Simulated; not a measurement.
## SnO: 5 runs along one coordinate

System: SnO (slab, 8 atoms in the cell).
Method: DFT PBE+D3(BJ), scalar-relativistic, plane waves, PAW, PAW set soft_1, no spin polarisation.

The 5 runs differ only in the geometry, by a shift of atoms along one path in a fixed cell. The shift s is measured from run 3: Sn5 moves along the Cartesian direction (0.71, 0.71, 0.00), and O6, O7 and Sn8 with it in fixed proportion. The structure derives from an entry of the Crystallography Open Database.

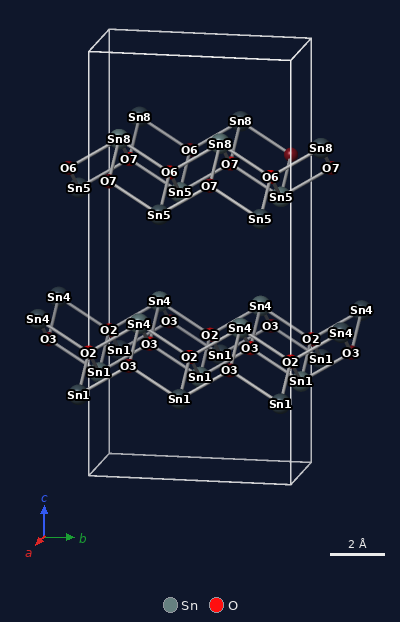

Figure 1. The structure of run 3 (ball-and-stick view of the 1 × 2 repeat of the cell, with the vacuum cut short, seen slightly off an axis; neighbours outside the cell are drawn fainter; atoms are numbered from 1 in the order of the input).

**Input of run 3**
```yaml
crystal:
  lattice:
    - [3.8201708766, 0.0, 0.0]
    - [0.0, 3.8201708766, 0.0]
    - [0.0, 0.0, 22.2260720666]
  atoms:
    - { symbol: Sn, position: [0.5, 0.0, 0.2024649244] }
    - { symbol: O, position: [0.0, 0.0, 0.2556240257] }
    - { symbol: O, position: [0.5, 0.5, 0.2556240257] }
    - { symbol: Sn, position: [0.0, 0.5, 0.308783127] }
    - { symbol: Sn, position: [0.25, 0.75, 0.5067488308] }
    - { symbol: O, position: [-0.25, 0.75, 0.5599079321] }
    - { symbol: O, position: [0.25, 1.25, 0.5599079321] }
    - { symbol: Sn, position: [-0.25, 1.25, 0.6130670334] }
basis:
  ecutwfc: 420
kpoints:
  mp_grid: { grid: [7, 7, 1] }
hamiltonian:
  xc: pbe
  pseudopotentials: { kind: paw, paw: { folder: soft_1 } }
  dispersion: d3bj
scf:
  occupations: { method: gaussian, width: 0.05 }
output:
  forces: true
  eigenvalues: true
efield:
  axis: 3
  dipole_correction: true
  ramp_width: 0.04
```

Command:
```bash
dft run input.yaml --threads 1 --pin off --max-ram 3072MiB --backend cpu --events-out ev --progress --plain --runs-dir out
```

Run 2 differs from it as follows:
```diff
-    - { symbol: Sn, position: [0.25, 0.75, 0.5067488308] }
-    - { symbol: O, position: [-0.25, 0.75, 0.5599079321] }
-    - { symbol: O, position: [0.25, 1.25, 0.5599079321] }
-    - { symbol: Sn, position: [-0.25, 1.25, 0.6130670334] }
+    - { symbol: Sn, position: [0.125, 0.625, 0.5067488308] }
+    - { symbol: O, position: [-0.375, 0.625, 0.5599079321] }
+    - { symbol: O, position: [0.125, 1.125, 0.5599079321] }
+    - { symbol: Sn, position: [-0.375, 1.125, 0.6130670334] }
```

**Results, with one run withheld**

```tsv
run	shift s of Sn5 (Å)	free energy per atom, from the lowest run given (meV)	gap on the mesh (eV)	force along the path (eV/Å)
1	−1.3506	6.53	2.56	0.000
2	−0.6753	?	?	?
3	0.0000	2.60	2.63	0.030
4	0.6753	0.63	2.65	0.015
5	1.3506	0.00	2.65	0.000
```

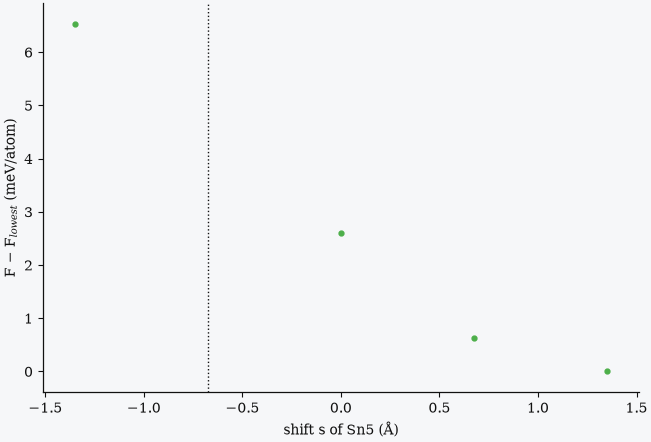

Figure 2. Free energy per atom of the runs given; the dotted line marks run 2.

What should run 2 give?

A quadratic polynomial in the coordinate, fitted to the 4 runs given, misses them by at most 0.29 meV per atom. With x = s − 0.1688, it reads F = 1.9762 − 2.3147 x + 0.46498 x² (meV per atom). At run 2 it gives 4.26 meV per atom, and the run itself gives 5.23. The slope of the fit gives a force −dF/ds of 0.025 eV/Å along the path (summed over the atoms that move), and the printed forces give 0.028 eV/Å. The fit has no minimum inside this range. So low a polynomial doesn't follow these energies more closely. The gap on the mesh goes, without turning, from 2.56 eV in run 1 to 2.65 eV in run 5; run 2 has 2.61 eV. These are gaps of this functional on this mesh, which can miss the band edges; they aren't the measured gap.

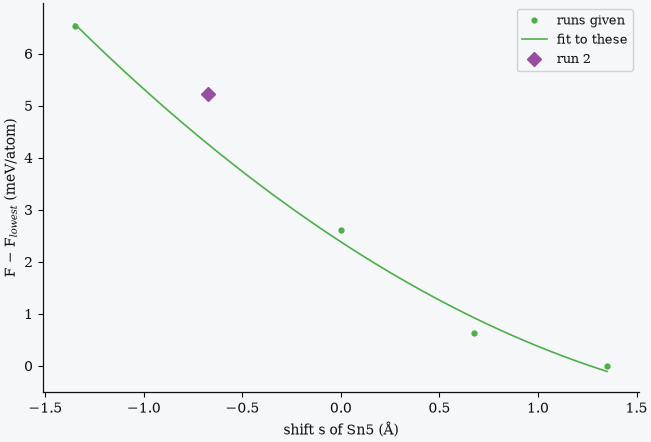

Figure 3. The fit and the withheld run.

**Output, shortened to warnings, some set-up lines, iterations and results (run 2)**
```
Basis set: ecut = 420 eV, 6355 PW (Γ), exchange–correlation on 54×54×300 points (8 copies of the dense FFT grid, shifted against one another)
Symmetry: 2 space group operations
k-points: 16 of 49 (time reversal used)
Initial density: superposition of atomic densities (neutral atoms: chi_scale 0, normalization atom)
[...]
SCF iter   1: F=—  HF=-26376.215153 eV  |F-HF|=—  |Δ(HF+E_count)|=         —  Δρ=9.27e-2  dr2=3.31e1  ethr=3.10e-3  p=0.000 e·Å  D=2.13e-7 V/Å  ΔV_dip=-0.00 eV  …
SCF iter   2: F=—  HF=-26370.104912 eV  |F-HF|=—  |Δ(HF+E_count)|=    6.11e0  Δρ=6.53e-2  dr2=1.03e1  ethr=3.10e-3  p=0.000 e·Å  D=1.85e-5 V/Å  ΔV_dip=-0.00 eV  …
SCF iter   3: F=—  HF=-26368.170259 eV  |F-HF|=—  |Δ(HF+E_count)|=    1.93e0  Δρ=1.43e-2  dr2=6.21e-1  ethr=3.10e-3  p=-0.000 e·Å  D=-6.61e-7 V/Å  ΔV_dip=0.00 eV  …
SCF iter   4: F=—  HF=-26368.117030 eV  |F-HF|=—  |Δ(HF+E_count)|=   5.32e-2  Δρ=5.73e-3  dr2=1.82e-1  ethr=7.76e-4  p=-0.000 e·Å  D=-1.98e-6 V/Å  ΔV_dip=0.00 eV  …
SCF iter   5: F=—  HF=-26368.085045 eV  |F-HF|=—  |Δ(HF+E_count)|=   3.20e-2  Δρ=1.98e-3  dr2=2.06e-2  ethr=2.27e-4  p=0.000 e·Å  D=5.84e-6 V/Å  ΔV_dip=-0.00 eV  …
SCF iter   6: F=—  HF=-26368.081483 eV  |F-HF|=—  |Δ(HF+E_count)|=   3.56e-3  Δρ=3.67e-4  dr2=2.33e-3  ethr=2.57e-5  p=-0.000 e·Å  D=-2.06e-6 V/Å  ΔV_dip=0.00 eV  …
SCF iter   7: F=—  HF=-26368.081354 eV  |F-HF|=—  |Δ(HF+E_count)|=   1.29e-4  Δρ=3.58e-4  dr2=6.57e-4  ethr=2.91e-6  p=-0.000 e·Å  D=-4.93e-6 V/Å  ΔV_dip=0.00 eV  …
SCF iter   8: F=—  HF=-26368.081219 eV  |F-HF|=—  |Δ(HF+E_count)|=   1.35e-4  Δρ=6.75e-5  dr2=2.04e-5  ethr=8.22e-7  p=0.000 e·Å  D=1.06e-5 V/Å  ΔV_dip=-0.00 eV  …
SCF iter   9: F=—  HF=-26368.081007 eV  |F-HF|=—  |Δ(HF+E_count)|=   2.12e-4  Δρ=3.09e-5  dr2=3.99e-6  ethr=2.56e-8  p=-0.000 e·Å  D=-1.70e-5 V/Å  ΔV_dip=0.00 eV  …
SCF iter  10: F=—  HF=-26368.081006 eV  |F-HF|=—  |Δ(HF+E_count)|=   6.45e-7  Δρ=8.62e-6  dr2=2.64e-7  ethr=4.99e-9  p=0.000 e·Å  D=6.88e-6 V/Å  ΔV_dip=-0.00 eV  …
SCF iter  11: F=-26368.081006 eV  HF=-26368.081006 eV  |F-HF|=2.09e-9  |Δ(HF+E_count)|=   2.60e-8  Δρ=1.44e-6  dr2=3.30e-9  ethr=1.25e-10  p=-0.000 e·Å  D=-3.72e-7 V/Å  …
SCF 1 converged in 11 iterations: F = -26368.081006 eV  dr2 = 3.30e-9
SCF converged after 11 iterations
Free energy (F): -26368.081006 eV
Harris-Foulkes:  -26368.081006 eV  (|F-HF|=2.09e-9)
Internal energy: -26368.081006 eV  (E = F + TS)
E sigma→0 (E₀):  -26368.081006 eV
Fermi energy:    2.294292 eV
Dipole field:    D = 0.000002 V/Å  (p = 0.000004 e·Å, saw-weighted, corrected)
Work function:   Φ+ = 3.8721 eV   Φ− = 3.8721 eV
Levels:          The Fermi level and band energies are counted from a zero that moves with the ramp; work functions are not
--- Per-component energies (eV) ---
  E_band       = -989.915918
  E_kinetic    = 1341.865572
  E_local      = -38557.103681  (includes V_loc(G=0)·N_el)
  E_nonlocal   = 790.017873
  E_hartree    = 18790.947169
  E_xc         = -788.100491
  E_vxc        = -683.414430  (∫ρ·V_xc dr)
  E_paw        = -18126.161037  (= ΣΔE_a)
  E_vpaw       = -1463.179963  (= ΣTr[D̂ρ^β])
  E_aug_tail   = 0.004187  (compensation charges beyond the density's cutoff)
  E_efield     = 0.000000  (sawtooth field / dipole correction)
  E_vefield    = 0.000000  (∫n·V_field dr)
  E_ewald      = 10181.671056
  E_disp       = -1.221654  (pairwise vdW)
  E_smearing   = -0.000000  (= −TS)
  E_closure    = 0.000000  (closes the sum)
  Σ components = -26368.081006   (vs F -26368.081006, Δ=0.00e0)
--- Forces (eV/Å), atoms counted from 1 ---
  atom   1  Sn    -0.00212652    -0.00212652     0.01148557
  atom   2  O      0.00409491    -0.01064331     0.00057334
  atom   3  O     -0.01064331     0.00409491     0.00057334
  atom   4  Sn    -0.01098743    -0.01098743    -0.00152110
  atom   5  Sn     0.01098747     0.01098747     0.00152303
  atom   6  O      0.01064333    -0.00409486    -0.00057892
  atom   7  O     -0.00409486     0.01064333    -0.00057892
  atom   8  Sn     0.00212653     0.00212653    -0.01147637
  max |Σ_I F_I| component: 1.27e-7 eV/Å
```

Cost: 5 timed runs behind this (PBE+D3(BJ) single point; inputs of 8 atoms) took 34 to 54 s of wall time each (median 54 s), on one thread of Arm Neoverse N1. The hosts were shared, so the times are rough. The program was a development build.
